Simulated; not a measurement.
# Al: single-point calculation

Al (1 atom in the cell), computed with DFT, PBEsol, plane waves, PAW, no spin polarisation.

The structure derives from an entry of the Crystallography Open Database. Figures and captions count atoms from 1; the log counts them from 0 in places.

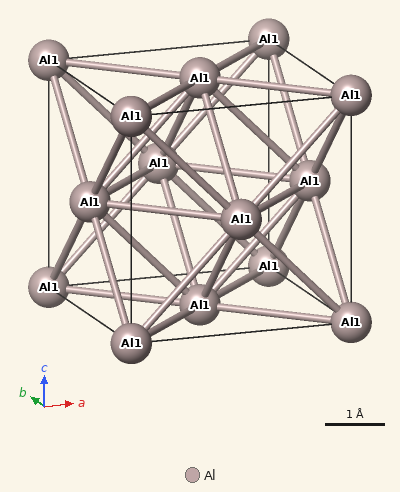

Figure 1. The input geometry (ball-and-stick view of the cell 4 times as large as that of the calculation, set on its symmetry axes, seen slightly off an axis; atoms are numbered from 1 in the order of the input).

## The input
```yaml
crystal:
  lattice:
    - [4.0155561815, 0.0, 0.0]
    - [-2.0077780908, 4.4895282947, 0.0]
    - [0.0, -2.6937169768, 0.8979056589]
  atoms:
    - { symbol: Al, position: [0.0, 0.0, 0.0] }
basis:
  ecutwfc: 420
kpoints:
  mp_grid: { grid: [10, 8, 37] }
hamiltonian:
  xc: pbesol
scf:
  occupations: { method: cold, width: 0.001 }
output:
  forces: true
  eigenvalues: true
  stress: true
```

Launch command:
```bash
dft run input.yaml --threads 1 --pin off --max-ram 2560MiB --backend cpu --events-out ev --progress --plain --runs-dir out
```

## What the program printed
```
Warning: crystal.symmetry: narrowed to the stabiliser of the k-point mesh — unitary ops 48 → 2; excluded 46 operations that carry a point of the 10×8×37 mesh (shift [0, 0, 0]) off the mesh (the run samples exactly the mesh kpoints.mp_grid names, as under crystal.symmetry.detect: false, and its converged state has the mesh's symmetry, not the crystal's; ε∞, the Born charges and the force constants of a linear response (`dielectric:` by the response, `phonons.method: dfpt`) are averaged over those of the crystal's operations that the state keeps within a tolerance, where `mesh_tensors`, `unaveraged_element` or `gamma_mean_max_change_ev_ang2` stands beside them; a row that `dielectric.field_direction` solves alone is averaged likewise, with nothing beside; a Γ-centred mesh of equal divisions is mapped onto itself by every operation and keeps the whole group, as does a half-shifted one under kpoints.further_shifts: images)
basis.fft_grid_basis auto: the FFT boxes are laid along the combinations [[1, 2, 3], [0, 1, 2], [0, 0, 1]] of the cell's own vectors, 2.839, 2.839 and 2.839 Å long. The dense box has 36×24×20 points. Along the cell's own vectors, as sized, it would have 27×36×20, 1.12 times as many. basis.fft_grid_basis: typed keeps the cell's own vectors: state it where this run's energies or levels are differenced outside the engine with another run's, or held beside a run that keeps those vectors.
Engine: dft, x86_64-unknown-linux-gnu
Pseudopotentials: kind: paw
Pseudopotential: Al, paw, valence charge 3, recommended cutoff 420 eV (normal), Al.paw
Functional definition: PBEsol
  exchange = pbesol_x
  correlation = pbesol_c
Crystal: 1 atoms, lattice volume = 16.187 Å³
Basis set: ecut = 420 eV, 331 PW (Γ), FFT grids on a1+2a2+3a3, a2+2a3, a3, exchange–correlation on 72×48×40 points (8 copies of the dense FFT grid, shifted against one another)
Bands: 6, of which v1, the nominal top of the filled ones, is band 2 counted from 1 (1 counted from 0)
Symmetry: 2 space group operations
k-points: 1482 of 2960
Non-local potential: Al, projectors of the file, l = 0: 2, l = 1: 2, l = 2: 1
PAW form: soft (Blöchl's): semilocal exchange-correlation on the pseudo side does not see the compensation charge
PAW frozen core: Al, regenerated for the run's functional, and the local potential with it (the file was generated under x = pbe(κ = 0.804, μ = 0.2195149727645171), c = pbe(β = 0.06672455060314922))
PAW one-centre angular grid: Al, 110 points (default); XC on 64 Gauss nodes
Initial density: superposition of atomic densities (neutral atoms: chi_scale 0, normalization atom), corrected by the library's trained network
Initial wavefunctions: pseudopotential atomic-orbital guess
Functional: x = pbesol(κ = 0.804, μ = 0.12345679012345678), c = pbesol(β = 0.046)
SCF iter   1: F=—  HF=-524.544576 eV  |F-HF|=—  |Δ(HF+E_count)|=         —  Δρ=7.29e-4  dr2=3.99e-5  ethr=1.77e-3  ⟨swp⟩=4.9  Hψ=80069  notcnv=0
preconditioner: auto → none  [metal: Δε(μ)=0.004 eV  Ē_g=13.344 eV  σ=0.001 eV  W_gap=0.50  n_scr=0 (ndim 8)  ℏωp=16.0 eV  f_vac=0.000  D(μ)=1.00/eV (n_scr^D=14)]
SCF iter   2: F=—  HF=-524.544584 eV  |F-HF|=—  |Δ(HF+E_count)|=   8.44e-6  S|Δr|=    0.00e0  Δρ=3.63e-4  dr2=9.39e-6  ethr=1.33e-6  ⟨swp⟩=2.5  Hψ=27488  notcnv=0  defer=560
SCF iter   3: F=-524.544589 eV  HF=-524.544589 eV  |F-HF|=1.13e-8  |Δ(HF+E_count)|=   5.22e-6  S|Δr|=    0.00e0  Δρ=1.62e-5  dr2=4.20e-8  ethr=3.33e-9  ⟨swp⟩=4.1  Hψ=39533  notcnv=0
SCF 1 converged in 3 iterations: F = -524.544589 eV  dr2 = 4.20e-8
  greatest PAW one-centre occupation: 0.449 electrons in one spin orbital (limit 2), on the Al atom at site 0 (counted from 0), in its partial waves of l = 0
SCF converged after 3 iterations
Stability not checked: this state was not tested for a lower state beside it, because cold or Methfessel-Paxton smearing, or corrected tetrahedra, fill the levels in a way that the test cannot read (fill_not_monotonic; see scf.lower_state_search)
Free energy (F): -524.544589 eV
Harris-Foulkes:  -524.544589 eV  (|F-HF|=1.13e-8)
Internal energy: -524.544589 eV  (E = F + TS)
E sigma→0 (E₀):  -524.544589 eV
Entropy (-TS):   -0.000000 eV (-0.000 meV/atom)
Fermi energy:    8.107967 eV
--- Per-component energies (eV) ---
  E_band       = 10.838081
  E_kinetic    = 23.118426
  E_local      = 10.057107  (includes V_loc(G=0)·N_el)
  E_nonlocal   = 10.399361
  E_hartree    = 0.106906
  E_xc         = -39.522602
  E_vxc        = -29.311470  (∫ρ·V_xc dr)
  E_paw        = -454.737718  (= ΣΔE_a)
  E_vpaw       = -3.639106  (= ΣTr[D̂ρ^β])
  E_aug_tail   = -0.000003  (compensation charges beyond the density's cutoff)
  E_ewald      = -73.985205
  E_core_change = 0.019139  (= ΣΔE_core)
  E_smearing   = -0.000000  (= −TS)
  E_closure    = 0.000000  (closes the sum)
  Σ components = -524.544589   (vs F -524.544589, Δ=0.00e0)
--- Forces (eV/Å), atoms counted from 1 ---
  atom   1  Al     0.00000000     0.00000000     0.00000000
  max |Σ_I F_I| component: 0.00e0 eV/Å
--- Stress (GPa, compression-positive) ---
        0.664663       0.056867       0.638009
        0.056867      -0.077666      -0.402760
        0.638009      -0.402760      -0.545791
  P = ⅓ Tr σ = 0.0137 GPa (0.137 kbar)
--- Band table (eV; the first three rows and the last of 1482) ---
  k-point 0: bands = ["-3.1702", "20.7012", "20.7015", "20.7016", "22.4106", "22.4109"]
  k-point 1: bands = ["-3.0362", "19.1198", "19.5471", "20.5534", "22.3312", "23.3607"]
  k-point 2: bands = ["-2.6352", "16.9177", "17.8087", "20.2941", "22.1513", "23.7243"]
  k-point 1481: bands = ["3.3123", "3.8543", "18.5913", "18.8868", "20.1808", "20.2412"]
```

## Summary

```csv
quantity,value
outcome,converged
space group (tolerance 0.01 Å),Fm-3m (225)
electrons treated,3
free energy,−524.5446 eV
Fermi energy,8.108 eV
gap on the k-point mesh,none (metallic)
pressure,0.01 GPa
largest force (length of the vector),under 0.001 eV/Å
hardware,"1 thread of AMD EPYC (Zen 5), 64 GiB of memory available, shared host"
wall time,4.1 s
peak memory,0.53 GiB
```

Settings chosen away from the usual ones: scf.occupations.method set to cold (from gaussian); scf.occupations.width set to 0.001 (from 0.1). Warnings of the run: the k-point mesh lowers the symmetry that the run can use. The k-point mesh is coarse for a cell of this size, so the results may not be converged.
